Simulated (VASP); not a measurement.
# Which native defect does GePd form most easily?, part 3 of 7

Which native defect is cheapest in GePd, and how does that change with the growth condition? The start is a cell from a database of measured crystal structures.

VASP 6.6.1, plane waves and PAW; the level of theory is named at each step.

So far. Step 2 (Relaxing the host crystal): The run ended after 14 ionic steps, 0.718 eV below its first step, once forces and stress met EDIFFG = -0.02. Step 3 (The perfect supercell): The host is treated as a metal, as its relaxation found a gap under 0.3 eV or none, and only the neutral defect is run.

### 4. Reference Ge

This step: PBEsol; plane waves and PAW (Ge) (VASP 6.6.1).

System of this step: Ge. It takes space group Fd-3m (No. 227, cubic). Conventional cell: a = 5.660 Å, b = 5.660 Å, c = 5.660 Å, α = 90.00°, β = 90.00°, γ = 90.00°. Ge has 4 Ge at 2.45 Å nearest.

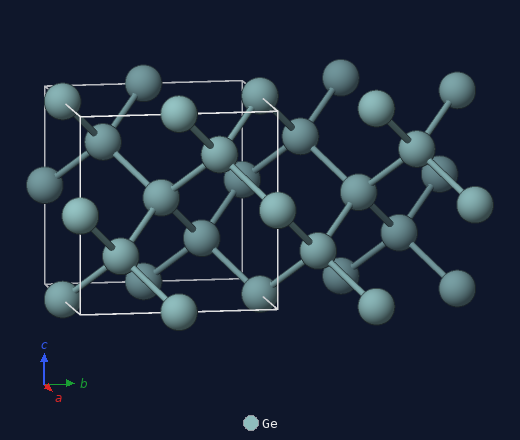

The cell of this step (germanium teal). 1×2×1 conventional cells are drawn. Some periodic images of atoms are drawn too.

The reference for Ge is its crystal, relaxed at the cutoff of the large cell.

Input file INCAR:

```
SYSTEM = Ge
PREC = Normal
ENCUT = 300
EDIFF = 1E-05
NELM = 120
ISMEAR = 0
SIGMA = 0.1
LREAL = Auto
ALGO = Fast
GGA = PS
NBANDS = 10
LORBIT = 11
LWAVE = .FALSE.
LCHARG = .FALSE.
KPAR = 8
IBRION = 2
NSW = 25
ISIF = 3
EDIFFG = -0.02
POTIM = 0.4
```

Input file POSCAR:

```
Ge
1.0
    0.0000000000      2.8300000000      2.8300000000
    2.8300000000      0.0000000000      2.8300000000
    2.8300000000      2.8300000000      0.0000000000
Ge
2
Direct
    0.0000000000      0.0000000000      0.0000000000
    0.2500000000      0.2500000000      0.2500000000
```

Input file KPOINTS:

```
Automatic mesh
0
Gamma
8 8 8
0 0 0
```

PAW data sets: Ge (PBE family, release 64).

Launch:

```console
mpirun -np 8 vasp_std
```

What it wrote:

```text
[banner, memory and clock lines left out]
running    8 mpi-ranks, on    1 nodes
 distrk:  each k-point on    1 cores,    8 groups
 distr:  one band on    1 cores,    1 groups

 POSCAR found type information on POSCAR Ge
 POSCAR found :  1 types and       2 ions
 [... a notice as in an earlier step ...]

|                                                                             |
|               ----> ADVICE to this user running VASP <----                  |
|                                                                             |
|     You have a (more or less) 'small supercell' and for smaller cells       |
|     it is recommended to use the reciprocal-space projection scheme!        |
|     The real-space optimization is not efficient for small cells and it     |
|     is also less accurate ...                                               |
|     Therefore, set LREAL=.FALSE. in the INCAR file.                         |
|                                                                             |

 [... a notice as in an earlier step ...]

 LDA part: xc-table for (Slater+PW92), standard interpolation
 POSCAR, INCAR and KPOINTS ok, starting setup
 FFT: planning ... GRIDC
 FFT: planning ... GRID_SOFT
 FFT: planning ... GRID
 WAVECAR not read
 entering main loop
       N       E                     dE             d eps       ncg     rms          rms(c)
DAV:   1     0.630124423968E+01    0.63012E+01   -0.25051E+03   588   0.433E+02
DAV:   2    -0.944096948061E+01   -0.15742E+02   -0.15170E+02   786   0.721E+01
DAV:   3    -0.990648874670E+01   -0.46552E+00   -0.46458E+00   738   0.124E+01
DAV:   4    -0.990786820071E+01   -0.13795E-02   -0.13794E-02   708   0.693E-01
DAV:   5    -0.990787001868E+01   -0.18180E-05   -0.18177E-05   682   0.265E-02    0.312E+00
RMM:   6    -0.981808328628E+01    0.89787E-01   -0.22678E-02   580   0.796E-01    0.189E+00
RMM:   7    -0.977402628963E+01    0.44057E-01   -0.53438E-02   580   0.133E+00    0.120E-01
RMM:   8    -0.977470132596E+01   -0.67504E-03   -0.30293E-03   580   0.402E-01    0.298E-02
RMM:   9    -0.977477323983E+01   -0.71914E-04   -0.31935E-04   580   0.129E-01    0.239E-02
RMM:  10    -0.977478138323E+01   -0.81434E-05   -0.37022E-05   506   0.427E-02
   1 F= -.97747814E+01 E0= -.97744727E+01  d E =-.977478E+01
 curvature:   0.00 expect dE= 0.000E+00 dE for cont linesearch  0.000E+00
 trial: gam= 0.00000 g(F)=  0.218E-46 g(S)=  0.126E-01 ort = 0.000E+00 (trialstep = 0.100E+01)
 search vector abs. value=  0.126E-01
 bond charge predicted
       N       E                     dE             d eps       ncg     rms          rms(c)
DAV:   1    -0.978501718428E+01   -0.10244E-01   -0.17164E-01   634   0.192E+00    0.325E-01
RMM:   2    -0.978114149834E+01    0.38757E-02   -0.24041E-03   580   0.333E-01    0.181E-01
RMM:   3    -0.977919417105E+01    0.19473E-02   -0.25786E-03   580   0.275E-01    0.334E-02
RMM:   4    -0.977920605360E+01   -0.11883E-04   -0.13724E-04   580   0.796E-02    0.225E-02
RMM:   5    -0.977920903008E+01   -0.29765E-05   -0.97082E-06   437   0.197E-02
   2 F= -.97792090E+01 E0= -.97788798E+01  d E =-.442765E-02
 trial-energy change:   -0.004428  1 .order   -0.004609   -0.012618    0.003401
 step:   0.7759(harm=  0.7877)  dis= 0.00000  next Energy=    -9.779592 (dE=-0.481E-02)
 bond charge predicted
       N       E                     dE             d eps       ncg     rms          rms(c)
DAV:   1    -0.977987092007E+01   -0.66487E-03   -0.87564E-03   638   0.438E-01    0.729E-02
RMM:   2    -0.977968266756E+01    0.18825E-03   -0.11331E-04   580   0.740E-02    0.406E-02
RMM:   3    -0.977958987885E+01    0.92789E-04   -0.12706E-04   580   0.610E-02    0.751E-03
RMM:   4    -0.977959037412E+01   -0.49527E-06   -0.67852E-06   388   0.177E-02
   3 F= -.97795904E+01 E0= -.97792735E+01  d E =-.480899E-02
 curvature:  -0.39 expect dE=-0.367E-07 dE for cont linesearch -0.367E-07
 trial: gam=-0.00272 g(F)=  0.132E-46 g(S)=  0.936E-07 ort = 0.344E-04 (trialstep = 0.955E+00)
 search vector abs. value=  0.101E-09
 reached required accuracy - stopping structural energy minimisation
```

The job ended after 2.2 s (8 MPI ranks of Intel Xeon 6975P-C (Granite Rapids), shared host; peak memory 0.89 GiB).

From OUTCAR (step 4):

```text
  LATTYP: Found a face centered cubic cell.
 ALAT       =     5.6600000000

 Subroutine GETGRP returns: Found 48 space group operations
 (whereof 24 operations were pure point group operations)

The static configuration has the point symmetry T_d .
 The point group associated with its full space group is O_h .

 Found     29 irreducible k-points:

   k-points           NKPTS =     29   k-points in BZ     NKDIM =     29   number of bands    NBANDS=     10

   dimension x,y,z NGX =    18 NGY =   18 NGZ =   18
   dimension x,y,z NGXF=    36 NGYF=   36 NGZF=   36

   ENCUT  =  300.0 eV  22.05 Ry    4.70 a.u.   5.65  5.65  5.65*2*pi/ulx,y,z

   NELECT =       8.0000    total number of electrons

 E-fermi :   3.4490

 k-point     1 :       0.0000    0.0000    0.0000
  band No.  band energies     occupation
      1      -9.1775      2.00000
      2       3.2850      1.97964
      3       3.4608      0.86762
      4       3.4608      0.86762
      5       3.4608      0.86761
      6       5.9591      0.00000
      7       5.9591      0.00000
      8       5.9591      0.00000
      9       9.6134      0.00000
     10      12.6681      0.00000

 k-point     2 :       0.1250    0.0000    0.0000
  band No.  band energies     occupation
      1      -8.9913      2.00000
      2       1.0614      2.00000
      3       3.1302      1.99999
      4       3.1302      1.99999
      5       4.3710      0.00000
      6       6.3994      0.00000
      7       6.3994      0.00000
      8       6.8359      0.00000
      9      10.5521      0.00000
    ...

  Total        0.0012713      0.0012713      0.0012713      0.0000000      0.0000000     -0.0000000
  in kB        0.0440045      0.0440045      0.0440045      0.0000000      0.0000000     -0.0000000
  external PRESSURE =       0.0440045 kB  Pullay stress =       0.0000000 kB

  energy-cutoff  :      300.00
  volume of cell :       46.29
      direct lattice vectors                 reciprocal lattice vectors
     0.000000000  2.849782632  2.849782632    -0.175451978  0.175451978  0.175451978
     2.849782632  0.000000000  2.849782632     0.175451978 -0.175451978  0.175451978
     2.849782632  2.849782632  0.000000000     0.175451978  0.175451978 -0.175451978

 POSITION                                       TOTAL-FORCE (eV/Angst)
 -----------------------------------------------------------------------------------
      0.00000      0.00000      0.00000        -0.000000     -0.000000     -0.000000
      1.42489      1.42489      1.42489         0.000000      0.000000      0.000000
 -----------------------------------------------------------------------------------
    total drift:                               -0.000000     -0.000000     -0.000000

  FREE ENERGIE OF THE ION-ELECTRON SYSTEM (eV)
  ---------------------------------------------------
  free  energy   TOTEN  =        -9.7795903741 eV

  energy  without entropy=       -9.7789565728  energy(sigma->0) =       -9.77927347

 total charge
# of ion       s       p       d       tot
------------------------------------------
    1        1.137   1.238   0.058   2.433
    2        1.137   1.238   0.058   2.433
--------------------------------------------------
tot          2.274   2.476   0.116   4.866

[... 1 part as in an earlier step ...]

[... 7 further parts left out ...]
```

CONTCAR:

```
Ge
   1.00000000000000
     0.0000000000000000    2.8497826316323240    2.8497826316323240
     2.8497826316323240    0.0000000000000000    2.8497826316323240
     2.8497826316323240    2.8497826316323240    0.0000000000000000
  Ge
     2
Direct
     0.0000000000000000    0.0000000000000000    0.0000000000000000
     0.2500000000000000    0.2500000000000000    0.2500000000000000
```

The run keeps the 48 symmetry operations of its start, so it cannot find a distortion of lower symmetry.

Step by step:

```
step  energy less that of the first step (eV)  largest force (eV/Å)  pressure (GPa)  volume (Å³)
   1                                   0.0000                0.0000            1.65        45.33
   2                                  -0.0044                0.0000           -0.43        46.57
   3                                  -0.0048                0.0000            0.00        46.29
```

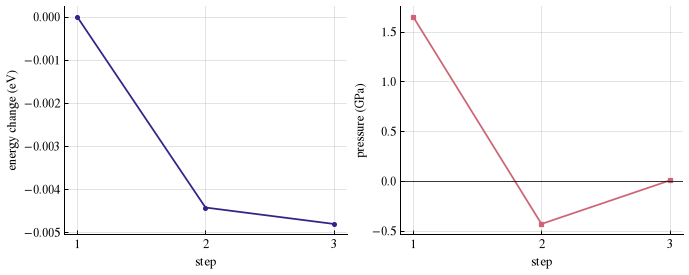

Energy and pressure along the relaxation.

```
conventional cell, symmetrised  before  after  change
                         a (Å)   5.660  5.700  +0.7 %
                         b (Å)   5.660  5.700  +0.7 %
                         c (Å)   5.660  5.700  +0.7 %
              volume (Å³/atom)   22.67  23.14  +2.1 %
```

The relaxed structure:

```cif
data_structure
_symmetry_space_group_name_H-M 'P 1'
_symmetry_Int_Tables_number 1
_cell_length_a 4.0302
_cell_length_b 4.0302
_cell_length_c 4.0302
_cell_angle_alpha 60.000
_cell_angle_beta 60.000
_cell_angle_gamma 60.000
_cell_volume 46.29
loop_
_atom_site_label
_atom_site_type_symbol
_atom_site_fract_x
_atom_site_fract_y
_atom_site_fract_z
_atom_site_occupancy
Ge1 Ge 0.00000 0.00000 0.00000 1
Ge2 Ge 0.25000 0.25000 0.25000 1
```

Numbers from this step:

* electronic cycles: 19
* electrons: 8
* free energy (TOTEN): -9.780 eV
* energy at zero smearing: -9.779 eV
* Fermi energy: 3.449 eV

The run ended after 3 ionic steps, 0.005 eV below its first step, once forces and stress met EDIFFG = -0.02.

Energy at zero smearing: -9.77927 eV.

### 5. Reference Pd

This step: PBEsol; plane waves and PAW (Pd) (VASP 6.6.1).

System of this step: Pd. The structure is cubic, space group Fm-3m (No. 225). Conventional cell: a = 3.890 Å, b = 3.890 Å, c = 3.890 Å, α = 90.00°, β = 90.00°, γ = 90.00°. Nearest to Pd lie 12 Pd at 2.75 Å.

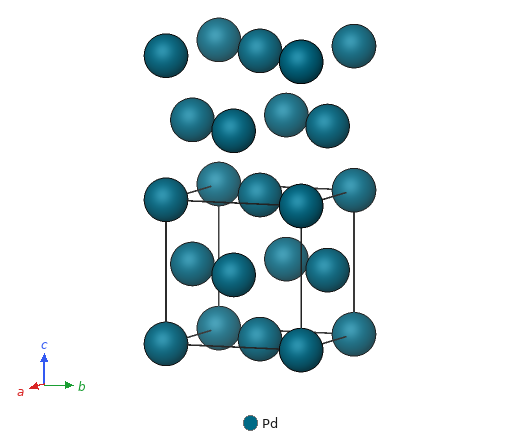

The cell of this step (palladium blue). 1×1×2 conventional cells are drawn. Some periodic images of atoms are drawn too.

The reference for Pd is its crystal, relaxed at the cutoff of the large cell.

INCAR, as its differences from that of step 4:

```diff
@@ -1,2 +1,2 @@
-SYSTEM = Ge
+SYSTEM = Pd
 PREC = Normal
@@ -5,3 +5,3 @@
 NELM = 120
-ISMEAR = 0
+ISMEAR = 1
 SIGMA = 0.1
@@ -10,3 +10,3 @@
 GGA = PS
-NBANDS = 10
+NBANDS = 11
 LORBIT = 11
```

Input file POSCAR:

```
Pd
1.0
    0.0000000000      1.9450000000      1.9450000000
    1.9450000000      0.0000000000      1.9450000000
    1.9450000000      1.9450000000      0.0000000000
Pd
1
Direct
    0.0000000000      0.0000000000      0.0000000000
```

Input file KPOINTS:

```
Automatic mesh
0
Gamma
12 12 12
0 0 0
```

The projector-augmented-wave data sets are Pd (PBE family, release 64).

Launch:

```console
mpirun -np 8 vasp_std
```

What it wrote:

```text
[banner, memory and clock lines left out]
running    8 mpi-ranks, on    1 nodes
 distrk:  each k-point on    1 cores,    8 groups
 distr:  one band on    1 cores,    1 groups

 POSCAR found type information on POSCAR Pd
 POSCAR found :  1 types and       1 ions
 [... a notice as in an earlier step ...]

 [... a notice as in an earlier step ...]

 [... a notice as in an earlier step ...]

 LDA part: xc-table for (Slater+PW92), standard interpolation
 POSCAR, INCAR and KPOINTS ok, starting setup
 FFT: planning ... GRIDC
 FFT: planning ... GRID_SOFT
 FFT: planning ... GRID
 WAVECAR not read
 entering main loop
       N       E                     dE             d eps       ncg     rms          rms(c)
DAV:   1     0.237629072840E+02    0.23763E+02   -0.36077E+03  1648   0.525E+02
DAV:   2    -0.606317436706E+01   -0.29826E+02   -0.28626E+02  1833   0.135E+02
DAV:   3    -0.635413916609E+01   -0.29096E+00   -0.29042E+00  1877   0.139E+01
DAV:   4    -0.635555007282E+01   -0.14109E-02   -0.14108E-02  1933   0.104E+00
DAV:   5    -0.635556503225E+01   -0.14959E-04   -0.14958E-04  2085   0.911E-02    0.828E+00
RMM:   6    -0.598876452042E+01    0.36680E+00   -0.49698E-01  1584   0.643E+00    0.371E+00
RMM:   7    -0.597533980942E+01    0.13425E-01   -0.84633E-03  1584   0.986E-01    0.195E+00
RMM:   8    -0.597077296394E+01    0.45668E-02   -0.13626E-03  1584   0.329E-01    0.123E-01
RMM:   9    -0.597077528327E+01   -0.23193E-05   -0.15448E-04  1568   0.924E-02    0.228E-02
RMM:  10    -0.597078156727E+01   -0.62840E-05   -0.36604E-05  1368   0.440E-02
   1 F= -.59707816E+01 E0= -.59700929E+01  d E =-.597078E+01
 curvature:   0.00 expect dE= 0.000E+00 dE for cont linesearch  0.000E+00
 trial: gam= 0.00000 g(F)=  0.000E+00 g(S)=  0.121E-01 ort = 0.000E+00 (trialstep = 0.100E+01)
 search vector abs. value=  0.121E-01
 bond charge predicted
       N       E                     dE             d eps       ncg     rms          rms(c)
DAV:   1    -0.613766562986E+01   -0.16689E+00   -0.30459E+00  1755   0.171E+01    0.293E+00
RMM:   2    -0.596947233200E+01    0.16819E+00   -0.22205E-01  1584   0.418E+00    0.578E-01
RMM:   3    -0.596786610777E+01    0.16062E-02   -0.44376E-03  1584   0.654E-01    0.346E-01
RMM:   4    -0.596803016848E+01   -0.16406E-03   -0.13546E-03  1584   0.310E-01    0.345E-02
RMM:   5    -0.596803533321E+01   -0.51647E-05   -0.10374E-04  1531   0.744E-02    0.173E-02
RMM:   6    -0.596803882669E+01   -0.34935E-05   -0.20643E-05  1290   0.321E-02
   2 F= -.59680388E+01 E0= -.59673508E+01  d E =0.274274E-02
[...]
3 F= -.59732277E+01 E0= -.59725506E+01  d E =-.244614E-02
 curvature:  -0.22 expect dE=-0.227E-04 dE for cont linesearch -0.227E-04
 ZBRENT: interpolating
 opt :   0.3471  next Energy=    -5.973246 (dE=-0.246E-02)
 bond charge predicted
       N       E                     dE             d eps       ncg     rms          rms(c)
DAV:   1    -0.597343900506E+01   -0.21796E-03   -0.34500E-03  1868   0.567E-01    0.965E-02
RMM:   2    -0.597324465585E+01    0.19435E-03   -0.30062E-04  1584   0.153E-01    0.227E-02
RMM:   3    -0.597324460415E+01    0.51700E-07   -0.55568E-06   977   0.210E-02
   4 F= -.59732446E+01 E0= -.59725668E+01  d E =-.246304E-02
 curvature:  -0.17 expect dE=-0.108E-06 dE for cont linesearch -0.108E-06
 trial: gam= 0.00000 g(F)=  0.293E-65 g(S)=  0.625E-06 ort =-0.871E-04 (trialstep = 0.869E+00)
 search vector abs. value=  0.625E-06
 reached required accuracy - stopping structural energy minimisation
```

It took 1.8 s on 8 MPI ranks; peak memory 0.79 GiB.

Parts of OUTCAR (step 5):

```text
   k-points           NKPTS =     72   k-points in BZ     NKDIM =     72   number of bands    NBANDS=     11

   ENCUT  =  300.0 eV  22.05 Ry    4.70 a.u.   3.88  3.88  3.88*2*pi/ulx,y,z

   NELECT =      10.0000    total number of electrons

 E-fermi :   9.8449

 k-point     1 :       0.0000    0.0000    0.0000
  band No.  band energies     occupation
    ...
      2       6.9484      2.00000
      3       6.9484      2.00000
      4       6.9485      2.00000
      5       8.6265      2.00000
      6       8.6265      2.00000
      7      27.0146      0.00000
      8      31.8739      0.00000
      9      31.8739      0.00000
     10      31.8739      0.00000
     11      35.9622      0.00000

  Total        0.0023236      0.0023236      0.0023236      0.0000000      0.0000000      0.0000000
  in kB        0.2562976      0.2562976      0.2562976      0.0000000      0.0000000      0.0000000
  external PRESSURE =       0.2562976 kB  Pullay stress =       0.0000000 kB

 POSITION                                       TOTAL-FORCE (eV/Angst)
 -----------------------------------------------------------------------------------
      0.00000      0.00000      0.00000        -0.000000     -0.000000     -0.000000
 -----------------------------------------------------------------------------------
    total drift:                               -0.000000      0.000000     -0.000000

  FREE ENERGIE OF THE ION-ELECTRON SYSTEM (eV)
  ---------------------------------------------------
  free  energy   TOTEN  =        -5.9732446042 eV

  energy  without entropy=       -5.9712112242  energy(sigma->0) =       -5.97256681

[... 1 part as in an earlier step ...]

[... 15 further parts left out ...]
```

CONTCAR:

```
Pd
   1.00000000000000
     0.0000000000000000    1.9365646720749883    1.9365646720749883
     1.9365646720749883   -0.0000000000000000    1.9365646720749883
     1.9365646720749883    1.9365646720749883    0.0000000000000000
  Pd
     1
Direct
     0.0000000000000000    0.0000000000000000    0.0000000000000000
```

Step by step:

```
step  energy less that of the first step (eV)  largest force (eV/Å)  pressure (GPa)  volume (Å³)
   1                                   0.0000                0.0000           -3.53        14.72
   2                                   0.0027                0.0000            4.52        14.17
   3                                  -0.0024                0.0000            0.33        14.51
   4                                  -0.0025                0.0000            0.03        14.53
```

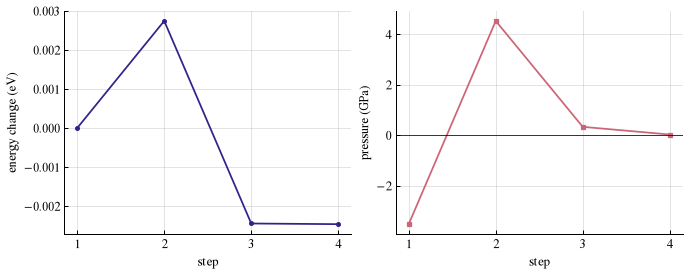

Energy and pressure along the relaxation.

```
conventional cell, symmetrised  before  after  change
                         a (Å)   3.890  3.873  -0.4 %
                         b (Å)   3.890  3.873  -0.4 %
                         c (Å)   3.890  3.873  -0.4 %
              volume (Å³/atom)   14.72  14.53  -1.3 %
```

Final coordinates:

```
Pd
1.0
     0.00000    1.93656    1.93656
     1.93656    0.00000    1.93656
     1.93656    1.93656    0.00000
Pd
1
Direct
  0.00000 0.00000 0.00000
```

Numbers from this step:

| Item | Value |
| --- | --- |
| electronic cycles | 24 |
| electrons | 10 |
| free energy (TOTEN) | -5.973 eV |
| energy at zero smearing | -5.973 eV |
| Fermi energy | 9.845 eV |

The run ended after 4 ionic steps, 0.002 eV below its first step, once forces and stress met EDIFFG = -0.02.

Energy at zero smearing: -5.97257 eV.

[end of part 3 of 7]

[Lines on the potential files, build, host, timing and source positions are cut from VASP's logs without a mark.]

[Logs are printed without paths, hosts, clocks, repeated set-up lines and the standing remarks that a program may print on its own settings, such as how far it seeks lower states.]

[Hosts, paths, dates, database ids (printed as entryN), source tags and the programs' standing remarks are cut or masked in the printed files.]

[Runs that stopped without an error message from VASP are left out.]

[In band tables of VASP the shares of atoms and orbitals are scaled to a sum of 1 inside the atoms' spheres.]
